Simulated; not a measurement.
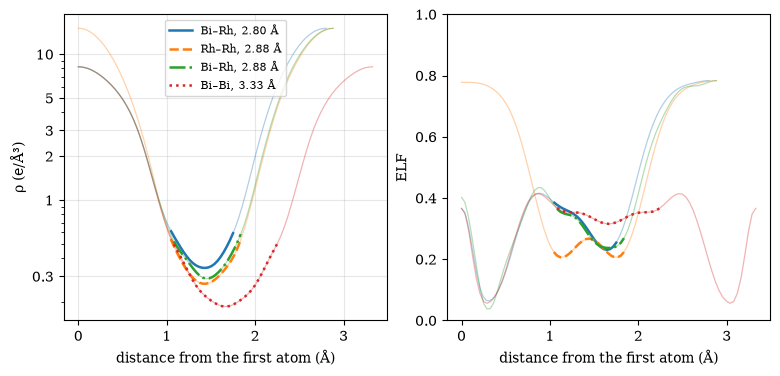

Figure 1: BiRh. Valence electron density and ELF along straight lines between neighbouring atoms. Thin, pale parts lie inside the atomic spheres.

Space group P6/mmm; computed without spin polarisation.

These are results of DFT r2SCAN, scalar-relativistic, plane waves, PAW, not measurements.

In a PAW calculation such maps are meaningful between the atoms, not at the nuclei.

**Compare the contacts.**

Bi–Rh (2.80 Å): the density is about 0.34 e/Å³ at the midpoint; the ELF is about 0.30 at the midpoint; no localised pair shows between them.
Rh–Rh (2.88 Å): ρ at the midpoint is about 0.27 e/Å³; the ELF is about 0.25 at the midpoint: no localised pair shows between them.
Bi–Rh (2.88 Å): the density is about 0.29 e/Å³ at the midpoint; the ELF is about 0.30 at the midpoint: no shared electron pair shows on this line.
Bi–Bi (3.33 Å): the density is about 0.19 e/Å³ at the midpoint; the ELF is about 0.30 at the midpoint.

The r2SCAN cell relaxation behind this (6 atoms in its input) needed 60 s on one thread of AMD EPYC 9R45 (Zen 5), with a peak memory of 0.9 GiB. The host was shared, and the program was a development build.
